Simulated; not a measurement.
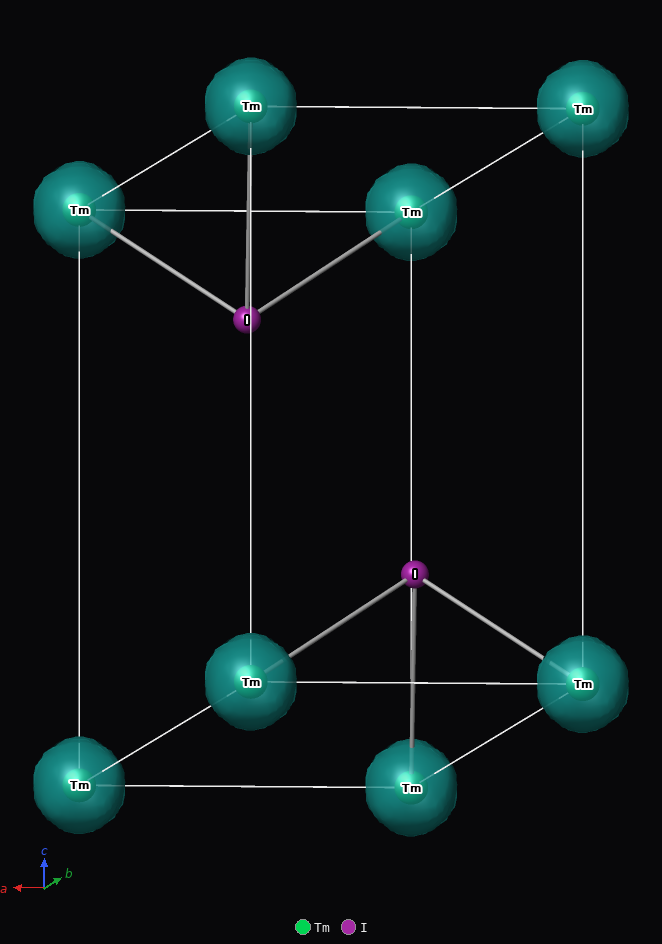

TmI₂. Isosurfaces of the spin density (up minus down) at +0.3 (teal) and −0.3 e/Å³ (pink), seen at an oblique angle. Sticks mark near contacts.

Space group P-3m1; a structure from a database of computed crystals, not necessarily the ambient phase; computed pressure about 4 GPa in this cell; the SCF solution may not be the lowest one; no Hubbard U on the f states and no spin–orbit coupling; the program warned that an open shell was started evenly filled; spin-polarised.

Computed with an electronic-structure code Kohn-Sham DFT of a periodic cell, PBE, built-in PAW.

Which atoms carry the moments, and with what signs?

Answer. The spin density sits on Tm: +1.1 μB in one cell of 3 atoms: parallel moments, as they must be, since the calculation's own cell holds one magnetic site. The cell of the calculation (3 atoms) carries 1.0 μB of net spin moment. Only one sign reaches the isovalue.

Timing: the PBE single point behind this (3 atoms in its input) took 45 s (wall time) on 2 threads of Intel Xeon at 2.7 GHz, with a peak memory of 0.52 GiB. The host was shared, so the time is rough. The program was a development build.
